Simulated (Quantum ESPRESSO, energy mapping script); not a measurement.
# MnO2: energy mapping under PBEsol+U (4 eV), QE, GBRV (isotropic strain to volume × 0.94)

Aim: the exchange couplings of MnO2 from the energies of a few collinear orders, and the ordering temperature that they give.

Calculated with Quantum ESPRESSO 7.5; PBEsol with U = 4 eV on Mn d, ortho-atomic projectors; plane waves, U on orthogonalised atomic orbitals unless named otherwise, collinear spin, no spin–orbit coupling.

### Step 1. The starting structure

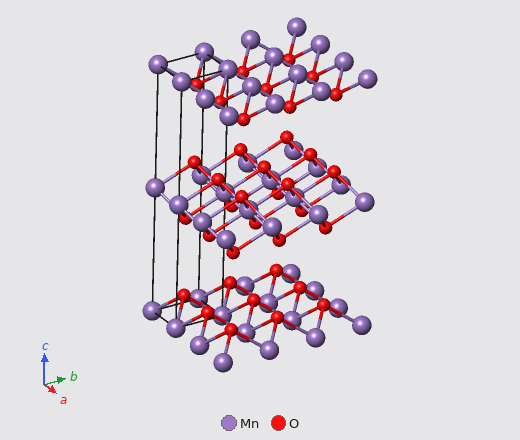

The cell as given, slightly off an axis (manganese light purple, oxygen red). 3×3×1 cells are drawn. Bonds to atoms that aren't drawn are left out. Some periodic images of atoms are drawn too.

The cell comes from a database of computed structures, and need not be the one that the compound takes in experiment.

This cell differs from the given one by: isotropic strain to volume × 0.94. Atoms follow the cell and are not relaxed.

The U corrects the self-interaction that lets semilocal functionals spread d and f electrons too far. Its value here is typed, not computed. These runs use Quantum ESPRESSO.

### Step 2. Parallel start in cell A (12 atoms)

The parallel order is the zero of energy for this cell and mesh.

The potential files are GBRV's for PBEsol; pw.x takes the functional from them.

The input, pw.in:

```
&control
  calculation = 'scf'
  prefix = 'pw'
  outdir = './tmp/'
  pseudo_dir = './pseudo/'
  verbosity = 'low'
/
&system
  ibrav = 0
  nat = 12
  ntyp = 2
  ecutwfc = 45
  ecutrho = 360
  nbnd = 84
  occupations = 'smearing'
  smearing = 'fd'
  degauss = 0.00367493
  nspin = 2
  starting_magnetization(1) = 0.3000
/
&electrons
  conv_thr = 3.0e-08
  electron_maxstep = 120
  mixing_beta = 0.3
  mixing_mode = 'plain'
/
ATOMIC_SPECIES
  Mn 54.9380 Mn.upf
  O 15.9990 O.upf
CELL_PARAMETERS angstrom
  -2.79667469 0.00000000 0.00000000
  -0.00000000 4.84398265 0.00000000
  1.39833734 -2.42199133 -10.01307718
ATOMIC_POSITIONS crystal
  Mn 0.00000000 0.00000000 0.00000000
  Mn 0.50000000 0.50000000 0.00000000
  Mn 0.75000000 0.75000000 0.50000000
  Mn 0.25000000 0.25000000 0.50000000
  O 0.54657177 0.87990511 0.09314355
  O 0.04657178 0.37990511 0.09314355
  O 0.70342823 0.03676156 0.40685645
  O 0.20342822 0.53676156 0.40685645
  O 0.45342822 0.12009489 0.90685645
  O 0.95342823 0.62009489 0.90685645
  O 0.29657177 0.96323844 0.59314355
  O 0.79657177 0.46323844 0.59314355
K_POINTS automatic
  8 4 8 0 0 0
HUBBARD {ortho-atomic}
U Mn-3d 4
```

Started as:

```bash
> OMP_NUM_THREADS=1 mpirun -n 8 pw.x -nk 8 -in pw.in > pw.out
```

The program printed:

```text
Program PWSCF v.7.5 starts
[...]
unit-cell volume          =     915.3953 (a.u.)^3
     number of atoms/cell      =           12
[...]
number of electrons       =       108.00
     number of Kohn-Sham states=           84
     kinetic-energy cutoff     =      45.0000  Ry
     charge density cutoff     =     360.0000  Ry
     scf convergence threshold =      3.0E-08
[...]
Exchange-correlation= SLA  PW   PSX  PSC
[...]
Hubbard projectors: ortho-atomic
     Hubbard parameters of DFT+U (Dudarev formulation) in eV:
[...]
atomic species   magnetization
[...]
4 Sym. Ops., with inversion, found
[...]
number of k points=    78  Fermi-Dirac smearing, width (Ry)=  0.0037
[...]
Number of occupied Hubbard levels =   20.0000
     Atomic wfc used for Hubbard projectors are orthogonalized
[...]
iteration #  1     ecut=    45.00 Ry     beta= 0.30
[...]
Number of occupied Hubbard levels =   16.2085
     total energy              =   -1099.82483143 Ry
     estimated scf accuracy    <       7.98967341 Ry
     total magnetization       =    12.00 Bohr mag/cell
     absolute magnetization    =    13.85 Bohr mag/cell
     iteration #  2     ecut=    45.00 Ry     beta= 0.30
[...]
total energy              =   -1101.34344535 Ry
     estimated scf accuracy    <       1.34698328 Ry
     total magnetization       =    12.00 Bohr mag/cell
     absolute magnetization    =    13.97 Bohr mag/cell
     iteration #  3     ecut=    45.00 Ry     beta= 0.30
[...]
total energy              =   -1101.56819732 Ry
     estimated scf accuracy    <       0.21554770 Ry
     total magnetization       =    12.00 Bohr mag/cell
     absolute magnetization    =    13.83 Bohr mag/cell
     iteration #  4     ecut=    45.00 Ry     beta= 0.30
[...]
total energy              =   -1101.59962061 Ry
     estimated scf accuracy    <       0.88801591 Ry
     total magnetization       =    12.00 Bohr mag/cell
     absolute magnetization    =    13.62 Bohr mag/cell
     iteration #  5     ecut=    45.00 Ry     beta= 0.30
[...]
total energy              =   -1101.63539532 Ry
     estimated scf accuracy    <       0.07828049 Ry
     total magnetization       =    12.00 Bohr mag/cell
     absolute magnetization    =    13.67 Bohr mag/cell
     iteration #  6     ecut=    45.00 Ry     beta= 0.30
[...]
total energy              =   -1101.64131777 Ry
     estimated scf accuracy    <       0.00390116 Ry
     total magnetization       =    12.00 Bohr mag/cell
     absolute magnetization    =    13.59 Bohr mag/cell
     iteration #  7     ecut=    45.00 Ry     beta= 0.30
[...]
total energy              =   -1101.64185655 Ry
     estimated scf accuracy    <       0.00047903 Ry
     total magnetization       =    12.00 Bohr mag/cell
     absolute magnetization    =    13.55 Bohr mag/cell
     iteration #  8     ecut=    45.00 Ry     beta= 0.30
[...]
total energy              =   -1101.64188300 Ry
     estimated scf accuracy    <       0.00028182 Ry
     total magnetization       =    12.00 Bohr mag/cell
     absolute magnetization    =    13.51 Bohr mag/cell
     iteration #  9     ecut=    45.00 Ry     beta= 0.30
[...]
total energy              =   -1101.64201468 Ry
     estimated scf accuracy    <       0.00013145 Ry
     total magnetization       =    12.00 Bohr mag/cell
     absolute magnetization    =    13.45 Bohr mag/cell
     iteration # 10     ecut=    45.00 Ry     beta= 0.30
[...]
total energy              =   -1101.64198704 Ry
     estimated scf accuracy    <       0.00017477 Ry
     total magnetization       =    12.00 Bohr mag/cell
     absolute magnetization    =    13.44 Bohr mag/cell
     iteration # 11     ecut=    45.00 Ry     beta= 0.30
[...]
total energy              =   -1101.64201144 Ry
     estimated scf accuracy    <       0.00000499 Ry
     total magnetization       =    12.00 Bohr mag/cell
     absolute magnetization    =    13.41 Bohr mag/cell
     iteration # 12     ecut=    45.00 Ry     beta= 0.30
[...]
total energy              =   -1101.64201313 Ry
     estimated scf accuracy    <       0.00000021 Ry
     total magnetization       =    12.00 Bohr mag/cell
     absolute magnetization    =    13.41 Bohr mag/cell
     iteration # 13     ecut=    45.00 Ry     beta= 0.30
[...]
total energy              =   -1101.64201345 Ry
     estimated scf accuracy    <       0.00000009 Ry
     total magnetization       =    12.00 Bohr mag/cell
     absolute magnetization    =    13.41 Bohr mag/cell
     iteration # 14     ecut=    45.00 Ry     beta= 0.30
[...]
Magnetic moment per site  (integrated on atomic sphere of radius R)
     atom   1 (R=0.275)  charge= 11.6274  magn=  2.6884
     atom   2 (R=0.275)  charge= 11.6274  magn=  2.6884
     atom   3 (R=0.275)  charge= 11.6273  magn=  2.6885
     atom   4 (R=0.275)  charge= 11.6273  magn=  2.6885
     atom   5 (R=0.275)  charge=  5.1852  magn= -0.0666
     atom   6 (R=0.275)  charge=  5.1852  magn= -0.0666
     atom   7 (R=0.275)  charge=  5.1852  magn= -0.0666
     atom   8 (R=0.275)  charge=  5.1852  magn= -0.0666
     atom   9 (R=0.275)  charge=  5.1852  magn= -0.0666
     atom  10 (R=0.275)  charge=  5.1852  magn= -0.0666
     atom  11 (R=0.275)  charge=  5.1852  magn= -0.0666
     atom  12 (R=0.275)  charge=  5.1852  magn= -0.0666
     End of self-consistent calculation
     =================== HUBBARD OCCUPATIONS ===================
     ------------------------ ATOM    1 ------------------------
     Tr[ns(  1)] (up, down, total) =   4.08471  0.98226  5.06697
     Atomic magnetic moment for atom   1 =   3.10245
     SPIN  1
     eigenvalues:
       0.553  0.553  0.992  0.993  0.993
     eigenvectors (columns):
      -0.000 -0.000  1.000 -0.000  0.000
       0.000  0.766  0.000  0.643 -0.001
      -0.766  0.000  0.000 -0.001 -0.643
       0.643 -0.000  0.000 -0.001 -0.766
      -0.000 -0.643  0.000  0.766 -0.001
     occupation matrix ns (before diag.):
       0.992  0.000 -0.000  0.000 -0.000
       0.000  0.735  0.000 -0.000  0.217
      -0.000  0.000  0.735  0.217 -0.000
       0.000 -0.000  0.217  0.811  0.000
[...]
SPIN  2
     eigenvalues:
[...]
eigenvectors (columns):
[...]
occupation matrix ns (before diag.):
[...]
------------------------ ATOM    2 ------------------------
     Tr[ns(  2)] (up, down, total) =   4.08469  0.98224  5.06693
     Atomic magnetic moment for atom   2 =   3.10245
     SPIN  1
     eigenvalues:
[...]
eigenvectors (columns):
[...]
occupation matrix ns (before diag.):
[...]
SPIN  2
     eigenvalues:
[...]
eigenvectors (columns):
[...]
occupation matrix ns (before diag.):
[...]
------------------------ ATOM    3 ------------------------
     Tr[ns(  3)] (up, down, total) =   4.08473  0.98228  5.06701
     Atomic magnetic moment for atom   3 =   3.10244
     SPIN  1
     eigenvalues:
[...]
eigenvectors (columns):
[...]
occupation matrix ns (before diag.):
[...]
SPIN  2
     eigenvalues:
[...]
eigenvectors (columns):
[...]
occupation matrix ns (before diag.):
[...]
------------------------ ATOM    4 ------------------------
     Tr[ns(  4)] (up, down, total) =   4.08473  0.98228  5.06701
     Atomic magnetic moment for atom   4 =   3.10244
     SPIN  1
     eigenvalues:
[...]
eigenvectors (columns):
[...]
occupation matrix ns (before diag.):
[...]
SPIN  2
     eigenvalues:
[...]
eigenvectors (columns):
[...]
occupation matrix ns (before diag.):
       0.107  0.000 -0.000  0.000 -0.000
       0.000  0.229  0.000  0.000  0.106
      -0.000  0.000  0.229  0.106  0.000
       0.000  0.000  0.106  0.208  0.000
      -0.000  0.106  0.000  0.000  0.208
     Number of occupied Hubbard levels =   20.2679
     Number of k-points >= 100: set verbosity='high' to print the bands.
     the Fermi energy is     7.6070 ev
!    total energy              =   -1101.64201373 Ry
     estimated scf accuracy    <       0.00000003 Ry
     smearing contrib. (-TS)   =      -0.00000000 Ry
     internal energy E=F+TS    =   -1101.64201373 Ry
     The total energy is F=E-TS. E is the sum of the following terms:
     one-electron contribution =    -924.66442894 Ry
     hartree contribution      =     503.38107160 Ry
     xc contribution           =    -162.97488510 Ry
     ewald contribution        =    -518.11841824 Ry
     Hubbard energy            =       0.73464696 Ry
     total magnetization       =    12.00 Bohr mag/cell
     absolute magnetization    =    13.40 Bohr mag/cell
     convergence has been achieved in  14 iterations
=------------------------------------------------------------------------------=
   JOB DONE.
=------------------------------------------------------------------------------=
```

Elapsed: 4.2 min, on 8 MPI ranks of Arm Neoverse V1, shared host; peak memory 2.4 GiB.

Spin moment in the sphere by atom:

```csv
atom,spin moment in the sphere (μB)
Mn1,2.69
Mn2,2.69
Mn3,2.69
Mn4,2.69
O5,-0.07
O6,-0.07
O7,-0.07
O8,-0.07
O9,-0.07
O10,-0.07
O11,-0.07
O12,-0.07
```

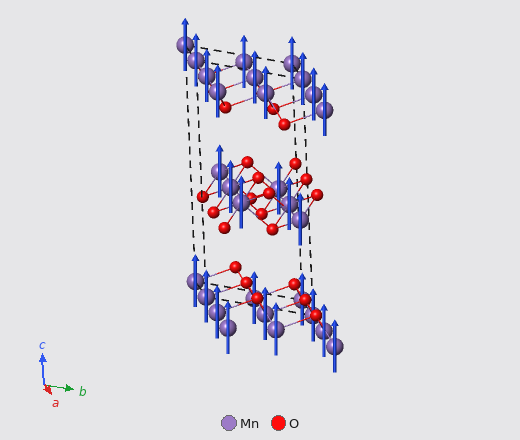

Spin moment in the sphere as arrows, the longest 2.69 μB. Up and down stand for the sign. Arrows give size and sign along the axis of quantisation, drawn up and down the page. Bonds to atoms that aren't drawn are left out. 3×1×1 cells are drawn. Some periodic images of atoms are drawn too.

The run ends ferromagnetic.

### Step 3. Order 2: compensated +−+−, cell A of 12 atoms

This order reverses 4 of the 6 neighbours at 2.80 Å and 1 of the 2 neighbours at 5.01 Å, counted for an average magnetic atom.

pw.in, as its differences from that of step 2:

```diff
@@ -10,6 +10,6 @@
   nat = 12
-  ntyp = 2
+  ntyp = 3
   ecutwfc = 45
   ecutrho = 360
-  nbnd = 84
+  nbnd = 74
   occupations = 'smearing'
@@ -19,2 +19,3 @@
   starting_magnetization(1) = 0.3000
+  starting_magnetization(2) = -0.3000
 /
@@ -27,3 +28,4 @@
 ATOMIC_SPECIES
-  Mn 54.9380 Mn.upf
+  Mn1 54.9380 Mn.upf
+  Mn2 54.9380 Mn.upf
   O 15.9990 O.upf
@@ -34,6 +36,6 @@
 ATOMIC_POSITIONS crystal
-  Mn 0.00000000 0.00000000 0.00000000
-  Mn 0.50000000 0.50000000 0.00000000
-  Mn 0.75000000 0.75000000 0.50000000
-  Mn 0.25000000 0.25000000 0.50000000
+  Mn1 0.00000000 0.00000000 0.00000000
+  Mn2 0.50000000 0.50000000 0.00000000
+  Mn1 0.75000000 0.75000000 0.50000000
+  Mn2 0.25000000 0.25000000 0.50000000
   O 0.54657177 0.87990511 0.09314355
@@ -49,2 +51,3 @@
 HUBBARD {ortho-atomic}
-U Mn-3d 4
+U Mn1-3d 4
+U Mn2-3d 4
```

The program printed:

```text
[banner, memory and clock lines left out]
Program PWSCF v.7.5 starts
[...]
unit-cell volume          =     915.3953 (a.u.)^3
     number of atoms/cell      =           12
[...]
number of electrons       =       108.00
     number of Kohn-Sham states=           74
     kinetic-energy cutoff     =      45.0000  Ry
     charge density cutoff     =     360.0000  Ry
     scf convergence threshold =      3.0E-08
[...]
Exchange-correlation= SLA  PW   PSX  PSC
[...]
Hubbard projectors: ortho-atomic
     Hubbard parameters of DFT+U (Dudarev formulation) in eV:
[...]
atomic species   magnetization
[...]
4 Sym. Ops. (no inversion) found ( 2 have fractional translation)
[...]
number of k points=    55  Fermi-Dirac smearing, width (Ry)=  0.0037
[...]
Number of occupied Hubbard levels =   20.0000
     Atomic wfc used for Hubbard projectors are orthogonalized
[...]
iteration #  1     ecut=    45.00 Ry     beta= 0.30
[...]
Number of occupied Hubbard levels =   16.1618
     total energy              =   -1099.76556847 Ry
     estimated scf accuracy    <       8.13675527 Ry
     total magnetization       =    -0.00 Bohr mag/cell
     absolute magnetization    =    13.65 Bohr mag/cell
     iteration #  2     ecut=    45.00 Ry     beta= 0.30
[...]
total energy              =   -1101.31754319 Ry
     estimated scf accuracy    <       1.41953170 Ry
     total magnetization       =     0.00 Bohr mag/cell
     absolute magnetization    =    13.95 Bohr mag/cell
     iteration #  3     ecut=    45.00 Ry     beta= 0.30
[...]
total energy              =   -1101.54848144 Ry
     estimated scf accuracy    <       0.22393830 Ry
     total magnetization       =    -0.00 Bohr mag/cell
     absolute magnetization    =    13.73 Bohr mag/cell
[...]
total energy              =   -1101.62679669 Ry
[...]
iteration # 15     ecut=    45.00 Ry     beta= 0.30
[...]
total energy              =   -1101.62679678 Ry
     estimated scf accuracy    <       0.00000006 Ry
     total magnetization       =    -0.00 Bohr mag/cell
     absolute magnetization    =    13.19 Bohr mag/cell
     iteration # 16     ecut=    45.00 Ry     beta= 0.30
[...]
Magnetic moment per site  (integrated on atomic sphere of radius R)
     atom   1 (R=0.275)  charge= 11.6267  magn=  2.6018
     atom   2 (R=0.275)  charge= 11.6267  magn= -2.6018
     atom   3 (R=0.275)  charge= 11.6266  magn=  2.6019
[...]
atom  11 (R=0.275)  charge=  5.1854  magn= -0.0187
     atom  12 (R=0.275)  charge=  5.1854  magn=  0.0187
     End of self-consistent calculation
     =================== HUBBARD OCCUPATIONS ===================
     ------------------------ ATOM    1 ------------------------
     Tr[ns(  1)] (up, down, total) =   4.04301  1.03174  5.07475
     Atomic magnetic moment for atom   1 =   3.01127
     SPIN  1
     eigenvalues:
       0.517  0.544  0.991  0.995  0.995
     eigenvectors (columns):
      -0.000  0.004 -0.774 -0.633  0.000
       0.757 -0.000 -0.000  0.000  0.654
[...]
occupation matrix ns (before diag.):
[...]
SPIN  2
     eigenvalues:
[...]
eigenvectors (columns):
[...]
occupation matrix ns (before diag.):
[...]
------------------------ ATOM    2 ------------------------
     Tr[ns(  2)] (up, down, total) =   1.03173  4.04300  5.07472
     Atomic magnetic moment for atom   2 =  -3.01127
     SPIN  1
     eigenvalues:
[...]
eigenvectors (columns):
[...]
occupation matrix ns (before diag.):
[...]
------------------------ ATOM    3 ------------------------
     Tr[ns(  3)] (up, down, total) =   4.04301  1.03174  5.07475
     Atomic magnetic moment for atom   3 =   3.01127
[...]
------------------------ ATOM    4 ------------------------
     Tr[ns(  4)] (up, down, total) =   1.03173  4.04300  5.07472
     Atomic magnetic moment for atom   4 =  -3.01127
     SPIN  1
     eigenvalues:
[...]
eigenvectors (columns):
[...]
occupation matrix ns (before diag.):
[...]
SPIN  2
     eigenvalues:
[...]
eigenvectors (columns):
[...]
occupation matrix ns (before diag.):
[...]
0.003  0.000 -0.221  0.807  0.000
      -0.000 -0.236  0.000  0.000  0.791
     Number of occupied Hubbard levels =   20.2989
     Number of k-points >= 100: set verbosity='high' to print the bands.
     the Fermi energy is     7.3676 ev
!    total energy              =   -1101.62679686 Ry
     estimated scf accuracy    <       0.00000002 Ry
     smearing contrib. (-TS)   =      -0.00000000 Ry
     internal energy E=F+TS    =   -1101.62679686 Ry
     The total energy is F=E-TS. E is the sum of the following terms:
     one-electron contribution =    -924.63219671 Ry
     hartree contribution      =     503.30572129 Ry
     xc contribution           =    -162.93047592 Ry
     ewald contribution        =    -518.11841824 Ry
     Hubbard energy            =       0.74857271 Ry
     total magnetization       =     0.00 Bohr mag/cell
     absolute magnetization    =    13.19 Bohr mag/cell
     convergence has been achieved in  16 iterations
```

It took 2.9 min on 8 MPI ranks; peak memory 2.2 GiB.

Spin moment in the sphere by atom:

```csv
atom,spin moment in the sphere (μB)
Mn1,2.60
Mn2,-2.60
Mn3,2.60
Mn4,-2.60
O5,-0.02
O6,0.02
O7,0.02
O8,-0.02
O9,-0.02
O10,0.02
O11,-0.02
O12,0.02
```

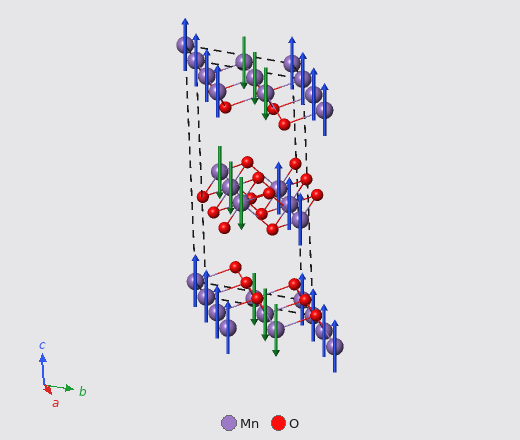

Spin moment in the sphere as arrows, the longest 2.60 μB. Up and down stand for the sign. Arrows give size and sign along the axis of quantisation, drawn up and down the page. The two directions have two colours. Bonds to atoms that aren't drawn are left out. 3×1×1 cells are drawn. Some periodic images of atoms are drawn too.

The run ends antiferromagnetic, 51.76 meV a magnetic atom above the parallel order of its cell.

(Continued in part 2 of 2.)

[Logs and program files are shortened in this print: banners, set-up blocks, solver, clock and traceback lines can be left out without a mark of their own.]

[Logs are printed without paths, hosts, clocks, repeated set-up lines and the standing remarks that a program may print on its own settings, such as how far it seeks lower states.]

[Hosts, paths, dates, database ids (printed as entryN), source tags and the programs' standing remarks are cut or masked in the printed files.]

[Where a cell is said to come from a database of computed structures, the database is the Materials Project.]
